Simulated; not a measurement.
## P₅ (charge −1): geometry relaxation

System: P₅, charge −1.
Method: RKS PBE0-D4/def2-SVPD.

The geometry: GFN2-xTB start. Figures and captions count atoms from 1; the log counts them from 0 in places.

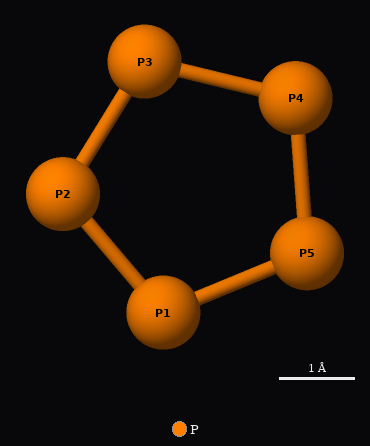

The structure as given in the input (ball-and-stick view, seen on its broad side; atoms are numbered from 1 in the order of the input). Bond lengths as drawn: P–P 2.09 Å.

## Summary

| quantity | value |
| --- | --- |
| outcome | converged |
| total energy | −46416.0532 eV |
| mean-field energy | −46415.6856 eV |
| dispersion energy | −0.3676 eV |
| HOMO | −2.38 eV |
| LUMO | 2.27 eV |
| largest force (length of the vector) at the end | 0.007 eV/Å |
| hardware | 4 threads of Arm Neoverse V1, 95 GiB of memory available, shared host |
| wall time | 3.1 s (CPU time 11 s) |
| peak memory | 0.27 GiB |

## The input
```yaml
crystal:
  periodic: [false, false, false]
  atoms:
    - {symbol: P, position_ang: [0.303160, -0.819040, -1.551110]}
    - {symbol: P, position_ang: [1.346710, -1.140880, 0.234330]}
    - {symbol: P, position_ang: [0.524780, 0.109340, 1.697540]}
    - {symbol: P, position_ang: [-1.017700, 1.213820, 0.813080]}
    - {symbol: P, position_ang: [-1.156950, 0.636760, -1.193840]}
basis:
  gaussian: {orbitals: def2-SVPD}
total_charge: -1
hamiltonian: {xc: pbe0, dispersion: d4}
scf: {lower_state_search: "off"}
output: {orbitals: {seedname: orbitals}}
relax: {f_tol: 0.02, max_steps: 100}
```

Run as:
```bash
dft run in.yaml --threads 4 --pin off --events-out ev --progress --plain --max-ram 3916MiB
```

## Output
```
Functional definition: PBE0
  name "PBE0"
  cite "Adamo & Barone, J. Chem. Phys. 110, 6158 (1999) doi:10.1063/1.478522"
  cite "Perdew, Burke & Ernzerhof, Phys. Rev. Lett. 77, 3865 (1996) doi:10.1103/PhysRevLett.77.3865"
  parent pbe
  parameter a = 0.25
  parameter kappa = 0.804
  parameter beta = 0.06672455060314922
  exchange = (1 - a)*pbe_x(kappa = kappa, mu = beta*pi^2/3) + a*exact_x
  correlation = pbe_c(beta = beta)
these checks for a lower state are left out or cut short: stability, starts, cluster_reference, orbital_swaps, neighbouring_geometries, increment
1175 factors; integrals over basis functions are off by at most 2.1e-4 eV
mean field evaluation 1: about -46415.3183 eV, gradient 9.9e0 eV
mean field evaluation 2: about -46415.2022 eV, gradient 1.2e1 eV
mean field evaluation 4: about -46415.6784 eV, gradient 3.6e-2 eV
mean field evaluation 8: about -46415.6789 eV, gradient 3.0e-3 eV
mean field -46415.67894549 eV, -1705.7447395696 hartree, gradient 5.1e-6 eV, S^2 0.000000; 0 other end points of the search recorded, 0 dependent functions left out
the calculation of the forces begins
reference -46415.67897391 eV, -1705.7447406140 hartree; 38, 38 occupied and 82, 82 virtual orbitals, 1175 factors
relax step   1: F+E_penalty+E_count = -46416.04751867 eV  Δ(F+E_penalty+E_count) = +0.000e0 eV  max|allowed force component| = 2.310e-1 eV/Å  Δτ_max = 0.0000 Å  (12 SCF iters, accepted)
these checks for a lower state are left out or cut short: stability, starts, cluster_reference, orbital_swaps, neighbouring_geometries, increment
1175 factors; integrals over basis functions are off by at most 2.3e-4 eV
mean field evaluation 16: about -46415.6838 eV, gradient 3.1e-3 eV
mean field -46415.68556004 eV, -1705.7449826498 hartree, gradient 8.6e-6 eV, S^2 0.000000; 0 other end points of the search recorded, 0 dependent functions left out
the calculation of the forces begins
reference -46415.68558859 eV, -1705.7449836990 hartree; 38, 38 occupied and 82, 82 virtual orbitals, 1175 factors
relax step   2: F+E_penalty+E_count = -46416.05312343 eV  Δ(F+E_penalty+E_count) = -5.605e-3 eV  max|allowed force component| = 4.869e-3 eV/Å  Δτ_max = 0.0101 Å  (16 SCF iters, accepted)
Total energy: -46416.05315198 eV, -1705.7584914045 hartree
Atom 0 at     0.305707    -0.822389    -1.559856 Å, force     0.001763    -0.000612     0.002582 eV/Å
Atom 1 at     1.351140    -1.148320     0.236170 Å, force     0.004869    -0.004695    -0.000174 eV/Å
Atom 2 at     0.529581     0.112399     1.705877 Å, force    -0.000654     0.000004    -0.002352 eV/Å
Atom 3 at    -1.024066     1.218005     0.817851 Å, force    -0.002498     0.002213     0.000310 eV/Å
Atom 4 at    -1.162361     0.640304    -1.200043 Å, force    -0.003479     0.003089    -0.000366 eV/Å
Dipole moment:     0.000000    -0.000000    -0.000000 e Å
Checks for a lower state left out: stability, starts, cluster_reference, orbital_swaps, neighbouring_geometries, increment
```

## Trajectory as extended XYZ (Å, eV, eV/Å), 2 frames, from step=1 to step=2
```
5
Properties=species:S:1:pos:R:3:forces:R:3 step=1 energy=-46416.04752
P     0.3032   -0.8190   -1.5511    0.0494  -0.1116  -0.2177
P     1.3467   -1.1409    0.2343    0.1753  -0.1663   0.0345
P     0.5248    0.1093    1.6975    0.0787   0.0297   0.2309
P    -1.0177    1.2138    0.8131   -0.1431   0.1559   0.1169
P    -1.1569    0.6368   -1.1938   -0.1604   0.0923  -0.1646
5
Properties=species:S:1:pos:R:3:forces:R:3 step=2 energy=-46416.05312
P     0.3057   -0.8224   -1.5599    0.0018  -0.0006   0.0026
P     1.3511   -1.1483    0.2362    0.0049  -0.0047  -0.0002
P     0.5296    0.1124    1.7059   -0.0007   0.0000  -0.0024
P    -1.0241    1.2180    0.8179   -0.0025   0.0022   0.0003
P    -1.1624    0.6403   -1.2000   -0.0035   0.0031  -0.0004
```

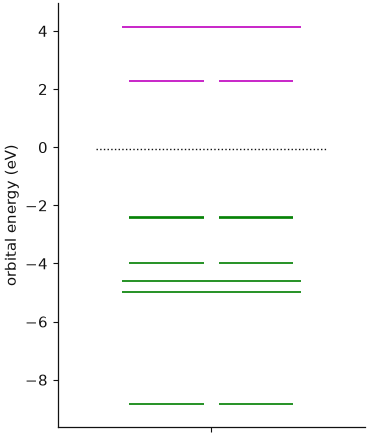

Orbital energies near the frontier; the dotted line parts filled from empty levels, and levels within 0.02 eV of each other stand side by side. Highest filled −2.38 eV, lowest empty 2.27 eV, 4.65 eV apart.
